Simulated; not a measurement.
# Where Sr_i (8-fold void) puts its levels in the gap of SrO (Fm-3m), part 2 of 2

Wanted: the transition levels of a self-interstitial in SrO (Fm-3m), from a cell of 54 host atoms with 1 Sr put in.

Place-levels on r2SCAN runs: charge-transition levels and formation energies with image-charge correction and potential alignment at the atomic sites; PAW set soft_1.

So far. Step 3 (place-levels, r2SCAN): Under r2SCAN the gap is 3.80 eV, (+2/+1) 3.66, (+1/0) 3.82 (outside the gap), (0/−1) 3.80 (outside the gap) (with band filling) eV.

## 4. The same at the relaxations' own k-points

The relaxations' own energies give the levels at their sampling, for comparison.

File levels.relax_mesh.yaml:

```yaml
host:
  run: host.relax.run
  levels_from: { run: edges.relax.run }
states: [qm1_M1.relax.run, q0.relax.run, qp1_M1.relax.run, qp2.relax.run, q0_M2.relax.run]
chemical_potentials:
  Sr:
    energy: -3555.131429
    dataset: "<sha256 of the dataset>"
```

Command:

```
> dft place-levels levels.relax_mesh.yaml -- --threads 8 --pin off --max-ram 15073MiB
```

Numbers of over 12 decimals in the logs are rounded to 6 here.

The program printed:

```text
(+2/+1) 3.712 eV above the valence edge, 0.087 eV under the conduction edge
(+1/0) 3.838 eV above the valence edge, in the conduction band
[...]
formation energy of charge +2: +0.002 eV with the Fermi level at the valence edge
formation energy of charge +1: +3.714 eV with the Fermi level at the valence edge
formation energy of charge 0: +7.552 eV with the Fermi level at the valence edge
formation energy of charge -1: +11.438 eV with the Fermi level at the valence edge
  edges by r2scan of host.levels_from (edges.relax.run), its mesh sampled to repeats of 32.84 Å (the valence edge +0.075 eV and the conduction edge -0.477 eV from those of the host's own run), gap 3.799 eV; the host is sampled to repeats of 10.95 Å
[... the lines on each state left out ...]
```

Run time: 0.32 s. Hardware: 8 threads of Arm Neoverse N1, shared host.

Levels between neighbouring charges, in eV above the valence top:

|  | gap (eV) | (+2/+1) | (+1/0) | (0/−1) |
| --- | --- | --- | --- | --- |
| one point at (¼, ¼, ¼) | 3.80 | 3.71 | 3.84 | 3.89 |
| a 2×2×2 shifted mesh | 3.80 | 3.66 | 3.82 | 3.80 |

Going from one point at (¼, ¼, ¼) to a 2×2×2 shifted mesh moves the levels that carry no band-filling term by up to 0.05 eV and formation energies against the elements by up to 0.11 eV; band-filling terms, which differ between samplings, are in these energies.

## 5. place-levels, PBEsol

PBEsol on the same structure is run to see how far the result rests on the functional, though not on the errors that semilocal functionals share; the sampling changes too, to one point at (¼, ¼, ¼), so differences hold both changes.

File qm1_M1.pbesol/input.yaml:

```yaml
crystal:
  checkpoint: "../qm1_M1.relax.run"
  host: checkpoint
total_charge: -1
basis:
  ecutwfc: 420
  xc_grid: 2
hamiltonian:
  xc: pbesol
  pseudopotentials: { kind: paw, paw: { folder: soft_1 }, xc_functional: pbe }
kpoints:
  mp_grid: { grid: [1, 1, 1], shift: [0.25, 0.25, 0.25] }
magnetization:
  spin_polarized: true
  initial_magnetization: 1
  spin_locking: { lock_magnetization: hard }
scf:
  occupations: { method: fermi_dirac, width: 0.01 }
  max_iter: 80
output:
  forces: true
  eigenvalues: true
  charged_corrections:
    epsilon: 3.86
    static_epsilon: 21.43
    defect_position: [0.25, 0.25, 0.916667]
checkpoint:
  write: "../qm1_M1.pbesol.run"
  compress: false
  write_wavefunctions: false
  write_every: 100000
```

Elapsed: 60 s, on 8 threads; peak memory 2.8 GiB.

File levels.pbesol.yaml:

```yaml
host:
  run: host.pbesol.run
states: [qm1_M1.pbesol.run, q0.pbesol.run, qp1_M1.pbesol.run, qp2.pbesol.run, q0_M2.pbesol.run]
geometry_from:
  qm1_M1.pbesol.run: qm1_M1.relax.run
  q0.pbesol.run: q0.relax.run
  qp1_M1.pbesol.run: qp1_M1.relax.run
  qp2.pbesol.run: qp2.relax.run
  q0_M2.pbesol.run: q0_M2.relax.run
chemical_potentials:
  Sr:
    energy: -3492.234176
    dataset: "<sha256 of the dataset>"
```

Command:

```
> dft place-levels levels.pbesol.yaml -- --threads 8 --pin off --max-ram 15073MiB
```

The program printed:

```text
(+2/+1) 3.143 eV above the valence edge, 0.054 eV under the conduction edge
(+1/0) 3.270 eV above the valence edge, in the conduction band
[...]
formation energy of charge +2: -0.075 eV with the Fermi level at the valence edge
formation energy of charge +1: +3.067 eV with the Fermi level at the valence edge
formation energy of charge 0: +6.338 eV with the Fermi level at the valence edge
formation energy of charge -1: +9.656 eV with the Fermi level at the valence edge
  edges by pbesol, gap 3.197 eV; the host is sampled to repeats of 10.95 Å
[... the lines on each state left out ...]
```

Elapsed: 0.45 s, on 8 threads.

Under PBEsol the gap is 3.20 eV, (+2/+1) 3.14, (+1/0) 3.27 (outside the gap), (0/−1) 3.32 (outside the gap) (with band filling) eV.

## 6. What a wrong or other choice does

In this try the input is made faulty on purpose, to show what that does.

Another version of the file is tried.

levels.try0.yaml is levels.point.yaml with these lines changed:

```diff
-states: [qm1_M1.point.run, q0.point.run, qp1_M1.point.run, qp2.point.run, q0_M2.point.run]
+states: [qm1_M1.relax.run, q0.point.run, qp1_M1.point.run, qp2.point.run, q0_M2.point.run]
-  qm1_M1.point.run: qm1_M1.relax.run
```

Command:

```
> dft place-levels levels.try0.yaml -- --threads 8 --pin off --max-ram 15073MiB
```

The program printed:

```text
Error: states: the states of charge -1 and +0 were not made alike: the mesh or its shifts (kpoints.further_shifts), scf.occupations
```

Elapsed: 0.8 s, on 8 threads of Arm Neoverse N1, shared host.

The change: a state from another k-mesh.

No levels were formed: the file was rejected.

## 7. The ladder

Levels between neighbouring charges, in eV above each run's own valence top:

|  | gap (eV) | (+2/+1) | (+1/0) | (0/−1) | CPU time a state at this stage (restarts are quicker than cold starts) |
| --- | --- | --- | --- | --- | --- |
| r2SCAN, 2×2×2 shifted mesh | 3.80 | 3.66 | 3.82 | 3.80 | 31 min |
| PBEsol on r2SCAN structures, (¼, ¼, ¼) | 3.20 | 3.14 | 3.27 | 3.32 | 4.8 min |

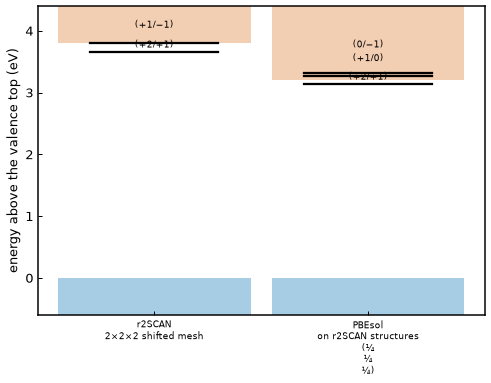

Levels between stable charges at each rung, each against its own band edges (shaded).

## 8. Outcome

```json
{
 "gap of the host": "3.80 eV (r2SCAN)",
 "level (plus 2/plus 1)": "3.66 eV above the valence top",
 "level (plus 1/0)": "3.82 eV above the valence top, past the conduction bottom, not a change between lowest states",
 "level (0/minus 1)": "3.80 eV above the valence top, past the conduction bottom, not a change between lowest states (4.15 eV above the valence top without the band-filling term)",
 "lowest of the charges placed, just above the valence top (0.02 eV)": "+2",
 "lowest of the charges placed, just below the conduction bottom (0.02 eV)": "+1",
 "lowest formation energy at mid-gap of the charges run, elemental references": "3.85 eV",
 "standing of these levels": "doubtful, see below"
}
```

What this shows: Of the charges placed (−1, 0, +1 and +2), the lowest changes at 3.66 eV (+2/+1) above the valence top, in a gap of 3.80 eV. A neutral run at a charged structure lies 0.07 eV below the neutral state placed. Unless it holds a band carrier, charge 0 isn't at its lowest here, and with that energy the steps would read (+1/0) 3.74 eV and (0/−1) 3.88 eV, which can change which charges are lowest. (+2/+1) lies nearer to a band edge than the share of the finite-size correction in it (0.73 eV), and that correction holds for a localised charge alone. (+2/+1) and (+1/0) lie 0.14 and 0.02 eV from a band edge, less than the doubt on such levels. Charges above +2 were not placed, so these runs say nothing of levels that involve them. States placed: +2 at 0 μB; +1 at 1 μB; 0 at 0 μB and 2 μB; −1 at 1 μB. Other spin states or structures, where not listed, weren't placed. The program finds carriers beyond a band edge of the host and adds a band-filling term at charge −1 (-0.35 eV); steps to such a charge show no bound level, and a defect level inside a band would be read the same way. Going from one point at (¼, ¼, ¼) to a 2×2×2 shifted mesh moves the levels that carry no band-filling term by up to 0.05 eV and formation energies against the elements by up to 0.11 eV; band-filling terms, which differ between samplings, are in these energies. The program doubts the alignment of potentials for at least one state, a sign that the cell is small. Keep in mind: r2SCAN makes the gap too small and tends to spread out bound carriers; where a gas molecule sets a chemical potential or the host's formation energy, its binding is uncorrected; force components of up to 0.21 eV/Å remain in a run at the final settings.

[Logs are printed without paths, hosts, clocks, repeated set-up lines and the standing remarks that a program may print on its own settings, such as how far it seeks lower states.]

[Hosts, paths, dates, database ids (printed as entryN), source tags and the programs' standing remarks are cut or masked in the printed files.]

[Where a table of states has a column of steps, it counts the stored structures, which are thinned; the runs took as many ionic steps or more.]

[A defect's name tells the site on which it was built; relaxed atoms can leave that site.]

[For some hosts the program warned that the k-mesh of the response run may be too coarse for force constants and the static dielectric constant; such warnings are not shown here.]
